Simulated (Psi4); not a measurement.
**C2H4O (oxirane): TPSS/ANO0 (sfX2C)**

Aim: the energy difference between two shapes of C2H4O (oxirane) at TPSS/ANO0 (sfX2C), from 2 runs. 

The results are computed with Psi4 1.11.

1 further run of the same task is left out (set aside as unsound or not needed).

**Measured values to compare with.**

From NIST CCCBDB, for the gas: dipole moment 1.89 D.

How close the calculation comes is told below.

### Step 1. The system as given

C2H4O has 7 atoms, charge 0, and is taken as a singlet. As SMILES, `C1CO1`. The coordinates come from a PBE0-D4/def2-TZVP relaxation.

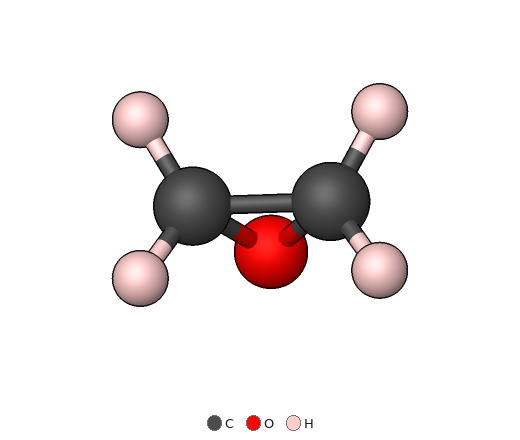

The structure, seen from a chosen angle (carbon dark grey, oxygen red, hydrogen pink).

### Step 2. The energy at TPSS/ANO0 (sfX2C)

c2h4o.json

```json
{
 "schema_name": "qcschema_input",
 "schema_version": 1,
 "molecule": {
  "schema_name": "qcschema_molecule",
  "schema_version": 2,
  "symbols": ["C", "C", "O", "H", "H", "H", "H"],
  "geometry": [-1.14233944, -0.51570626, -0.57390982, 1.22832198, 0.31029303, 0.56124866, -0.64231791, 2.07983257, -0.16308336, -1.17011842, -1.10492287, -2.54149267, -2.60479849, -1.32866644, 0.61775147, 1.50611172, 0.10355699, 2.5860902, 2.9407918, 0.32730056, -0.57315393],
  "molecular_charge": 0,
  "molecular_multiplicity": 1,
  "fix_com": true,
  "fix_orientation": true
 },
 "driver": "energy",
 "model": {
  "method": "tpss",
  "basis": "ANO0"
 },
 "keywords": {
  "scf_type": "pk",
  "relativistic": "x2c"
 }
}
```

On the command line:

```console
psi4 --qcschema c2h4o.json -n 1 --memory 1600MB
```

stdout:

```text
Psi4 1.11 release

Relativistic analytic gradients are not implemented yet, re-routing to finite differences.

   => Loading Basis Set <=

    Name: ANO0
    Role: ORBITAL
    Keyword: BASIS

         ---------------------------------------------------------
                                   SCF
                              RKS Reference
                        1 Threads,   1525 MiB Core
         ---------------------------------------------------------

  ==> Geometry <==

    Molecular point group: c1
    Full point group: C1

    Geometry (in Bohr), charge = 0, multiplicity = 1:

       Center              X                  Y                   Z               Mass
    ------------   -----------------  -----------------  -----------------  -----------------
         C           -1.142339440000    -0.515706260000    -0.573909820000    12.000000000000
         C            1.228321980000     0.310293030000     0.561248660000    12.000000000000
         O           -0.642317910000     2.079832570000    -0.163083360000    15.994914619570
         H           -1.170118420000    -1.104922870000    -2.541492670000     1.007825032230
         H           -2.604798490000    -1.328666440000     0.617751470000     1.007825032230
         H            1.506111720000     0.103556990000     2.586090200000     1.007825032230
         H            2.940791800000     0.327300560000    -0.573153930000     1.007825032230

  Running in c1 symmetry.

  Rotational constants: A =      0.74559  B =      0.67020  C =      0.41182 [cm^-1]
  Rotational constants: A =  22352.28371  B =  20092.16851  C =  12346.09035 [MHz]
  Nuclear repulsion =   75.707398170660454

  Charge       = 0
  Multiplicity = 1
  Electrons    = 24
  Nalpha       = 12
  Nbeta        = 12

  ==> Algorithm <==

  SCF Algorithm Type is PK.
  DIIS enabled.
  MOM disabled.
  Fractional occupation disabled.
  Guess Type is SAD.
  Energy threshold   = 1.00e-06
  Density threshold  = 1.00e-06
  Integral threshold = 1.00e-12

  ==> Primary Basis <==

  Basis Set: ANO0
    Blend: ANO0
    Number of shells: 30
    Number of basis functions: 62
    Number of Cartesian functions: 65
    Spherical Harmonics?: true
    Max angular momentum: 2

  ==> DFT Potential <==

   => LibXC <=

    Version 7.1.2

   => Composite Functional: TPSS <=

    TPSS Meta-GGA XC Functional

    Deriv               =              1
    GGA                 =           TRUE
    Meta                =           TRUE

    Exchange Hybrid     =          FALSE
    MP2 Hybrid          =          FALSE

   => Exchange Functionals <=

    1.0000   XC_MGGA_X_TPSS

   => Correlation Functionals <=

    1.0000   XC_MGGA_C_TPSS

   => LibXC Density Thresholds  <==

    XC_MGGA_C_TPSS:  1.00E-15
    XC_MGGA_X_TPSS:  1.00E-15

   => Molecular Quadrature <=

    Radial Scheme          =       TREUTLER
    Pruning Scheme         =           NONE
    Nuclear Scheme         =       TREUTLER

    Blocking Scheme        =         OCTREE
    BS radius alpha        =              1
    Pruning alpha          =              1
    Radial Points          =             75
    Spherical Points       =            302
    Total Points           =         152430
    Total Blocks           =           1210
    Max Points             =            255
    Max Functions          =             62
    Weights Tolerance      =       1.00E-15

   => Loading Basis Set <=

    Name: (ANO0 AUX)
    Role: DECON
    Keyword: BASIS_RELATIVISTIC

  ==> Integral Setup <==

  Using in-core PK algorithm.
   Calculation information:
      Number of atoms:                   7
      Number of AO shells:              30
      Number of primitives:            271
      Number of atomic orbitals:        65
      Number of basis functions:        62

      Integral cutoff                 1.00e-12
      Number of threads:                 1

  Performing in-core PK
  Using 3816162 doubles for integral storage.
  We computed 108345 shell quartets total.
  Whereas there are 108345 unique shell quartets.

  ==> DiskJK: Disk-Based J/K Matrices <==

    J tasked:                  Yes
    K tasked:                   No
    wK tasked:                  No
    Memory [MiB]:              423
    Schwarz Cutoff:          1E-12

  Cached 100.0% of DFT collocation blocks in 0.704 [GiB].

 OEINTS: Using relativistic (X2C) overlap, kinetic, and potential integrals.
         ------------------------------------------------------------
         Spin-Free X2C Integrals at the One-Electron Level (SFX2C-1e)
         ------------------------------------------------------------

  ==> X2C Options <==

    Computational Basis: ANO0
    X2C Basis: (ANO0 AUX)
    The X2C Hamiltonian will be computed in the X2C Basis

    Comparing only 62 out of 305 elements of H_Dirac

    The 1-norm of |H_X2C - H_Dirac| is: 43.362304779907

    WARNING: The X2C and Dirac Hamiltonians have substatially different eigenvalues!
             This is probably caused by the recontraction of the basis set.

  Minimum eigenvalue in the overlap matrix is 4.6086014735E-03.
  Reciprocal condition number of the overlap matrix is 1.1275009966E-03.
    Using symmetric orthogonalization.

  ==> Pre-Iterations <==

  SCF Guess: Superposition of Atomic Densities via on-the-fly atomic UHF (no occupation information).

   -------------------------
    Irrep   Nso     Nmo
   -------------------------
     A         62      62
   -------------------------
    Total      62      62
   -------------------------

  ==> Iterations <==

                        Total Energy        Delta E     RMS |[F,P]|

   @RKS iter SAD:  -153.64030330399595   -1.53640e+02   0.00000e+00
   @RKS iter   1:  -153.72458723023857   -8.42839e-02   1.06662e-02 DIIS/ADIIS
   @RKS iter   2:  -153.56142106088680    1.63166e-01   1.45573e-02 DIIS/ADIIS
   @RKS iter   3:  -153.93671950164349   -3.75298e-01   2.49099e-03 DIIS/ADIIS
   @RKS iter   4:  -153.94500161236220   -8.28211e-03   9.91086e-04 DIIS/ADIIS
   @RKS iter   5:  -153.94637854237067   -1.37693e-03   8.73871e-05 DIIS
   @RKS iter   6:  -153.94639089026418   -1.23479e-05   7.63561e-06 DIIS
   @RKS iter   7:  -153.94639099698512   -1.06721e-07   1.10428e-06 DIIS
   @RKS iter   8:  -153.94639099933471   -2.34959e-09   2.43083e-07 DIIS
  Energy and wave function converged.

  ==> Post-Iterations <==

   Electrons on quadrature grid:
      Ntotal   =   24.0000047007 ; deviation = 4.701e-06

    Orbital Energies [Eh]
    ---------------------

    Doubly Occupied:

       1A    -18.911362     2A    -10.046592     3A    -10.046375
       4A     -1.011376     5A     -0.622173     6A     -0.584891
       7A     -0.468430     8A     -0.438269     9A     -0.357764
      10A     -0.347144    11A     -0.276541    12A     -0.226069

    Virtual:

      13A      0.080975    14A      0.092064    15A      0.140924
      16A      0.171624    17A      0.183469    18A      0.272175
      19A      0.280213    20A      0.368872    21A      0.431156
      22A      0.472070    23A      0.499669    24A      0.524930
      25A      0.539164    26A      0.643059    27A      0.670737
      28A      0.812742    29A      0.926587    30A      0.930662
      31A      0.991284    32A      1.016726    33A      1.106918
      34A      1.131386    35A      1.153521    36A      1.207323
      37A      1.273836    38A      1.398891    39A      1.399745
      40A      1.467438    41A      1.569831    42A      1.581957
      43A      1.602500    44A      1.629185    45A      1.638755
      46A      1.707275    47A      1.832705    48A      1.877886
      49A      2.087044    50A      2.228773    51A      2.248315
      52A      2.433640    53A      2.496737    54A      2.560881
      55A      2.839903    56A      2.847178    57A      2.901217
      58A      3.051409    59A      3.334074    60A      3.341975
      61A      3.621892    62A      3.714597

    Final Occupation by Irrep:
              A
    DOCC [    12 ]
    NA   [    12 ]
    NB   [    12 ]

  @RKS Final Energy:  -153.94639099933471

   => Energetics <=

    Nuclear Repulsion Energy =             75.7073981706604542
    One-Electron Energy =                -358.2368099646478754
    Two-Electron Energy =                 149.5803760321957725
    DFT Exchange-Correlation Energy =     -20.9973552375430330
    Empirical Dispersion Energy =           0.0000000000000000
    VV10 Nonlocal Energy =                  0.0000000000000000
    Total Energy =                       -153.9463909993347102

Computation Completed

Properties will be evaluated at   0.000000,   0.000000,   0.000000 [a0]

Properties computed using the SCF density matrix

 Multipole Moments:

 ------------------------------------------------------------------------------------
     Multipole            Electronic (a.u.)      Nuclear  (a.u.)        Total (a.u.)
 ------------------------------------------------------------------------------------

 L = 1.  Multiply by 2.5417464519 to convert [e a0] to [Debye]
 Dipole X            :          4.1631673           -3.9506614            0.2125059
 Dipole Y            :        -14.0802580           13.4034494           -0.6768086
 Dipole Z            :          1.3400299           -1.2914388            0.0485911
 Magnitude           :                                                    0.7110483

 ------------------------------------------------------------------------------------

	total time  =         40 seconds =       0.67 minutes

    Psi4 run time: 0:00:39.74
```

The result, in JSON:

```text
{
 "driver": "energy",
 "model": {
  "method": "tpss",
  "basis": "ANO0"
 },
 "success": true,
 "return_result": -153.9463909993347,
 "properties": {
  "calcinfo_nbasis": 62,
  "calcinfo_nmo": 62,
  "calcinfo_nalpha": 12,
  "calcinfo_nbeta": 12,
  "calcinfo_natom": 7,
  "nuclear_repulsion_energy": 75.70739817066045,
  "return_energy": -153.9463909993347,
  "scf_one_electron_energy": -358.2368099646479,
  "scf_two_electron_energy": 149.58037603219577,
  "scf_xc_energy": -20.997355237543033,
  "scf_dipole_moment": [0.2125058668190598, -0.676808610427214, 0.04859113885612665],
  "scf_total_energy": -153.9463909993347,
  "scf_iterations": 8
 }
}
```

Wall time 41 s (1 thread of AMD EPYC 9R45 (Zen 5), shared host); peak memory 1.2 GiB.

[end of part 1 of 2]
